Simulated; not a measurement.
# In in [Kr] 4d10 5s2 5p1: an all-electron calculation

Aim: the levels, the sizes of the orbitals and the parts of the energy of neutral indium.

The numbers are computed with a radial shooting solver on a logarithmic mesh, Libxc functionals (Dirac Kohn-Sham, PBE, spin-unpolarised, spherical densities, finite nucleus; open shells are shared between the two j in proportion to 2j + 1), except any that are marked as measured or tabulated.

## (1) What is computed

```
element            : indium (Z = 49)
charge             : 0
electrons          : 49
configuration      : [Kr] 4d10 5s2 5p1
nuclear rms radius : 4.6156 fm
```

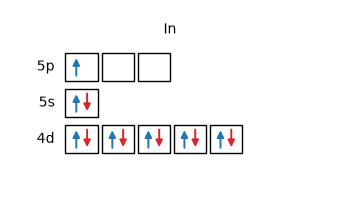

Occupation of the outer shells (arrows by Hund's rule).

## (2) Self-consistent calculation

The run's settings:

```text
Z 49
configuration [Kr] 4d10 5s2 5p1
relativity Dirac
functional pbe,pbe
spin unpolarised
j_filling average
nucleus finite rms 4.6156 fm
c 137.035999084
```

**Question.** What will this run give?

The runs gave:

```
                        quantity                   value
                    total energy     -5883.07220 hartree
exchange-correlation share of it                  2.72 %
                            −T/E                  1.0507
          highest occupied level        5p3/2, -2.427 eV
    most extended occupied level  5p3/2, <r> = 3.81 bohr
 radius at density 0.001 e/bohr³               4.63 bohr
    maxima of the radial density                       4
         ionisation energy, NIST         5.786 (exp.) eV
```

What this shows: 5 principal shells are occupied and 4 maxima appear in the radial density; where shells overlap, one shows as a shoulder or not at all. Relativity lifts −T/E to 1.051. Minus the highest eigenvalue, 2.427 eV, is 42 % of the tabulated ionisation energy (5.786 eV); the potential of a semilocal functional falls off too fast, so its top eigenvalue is too shallow. Spin polarisation and multiplet splitting are left out. Sharing an open shell by 2j + 1 raises it above the true ground level by a part of the spin-orbit splitting, which enters the differences from NIST.

**Sources of the measured values.**

NIST reports: ionisation energy of In 5.78636 eV.

Timing: the run behind this needed 0.16 s of wall time on one thread (processor not recorded).
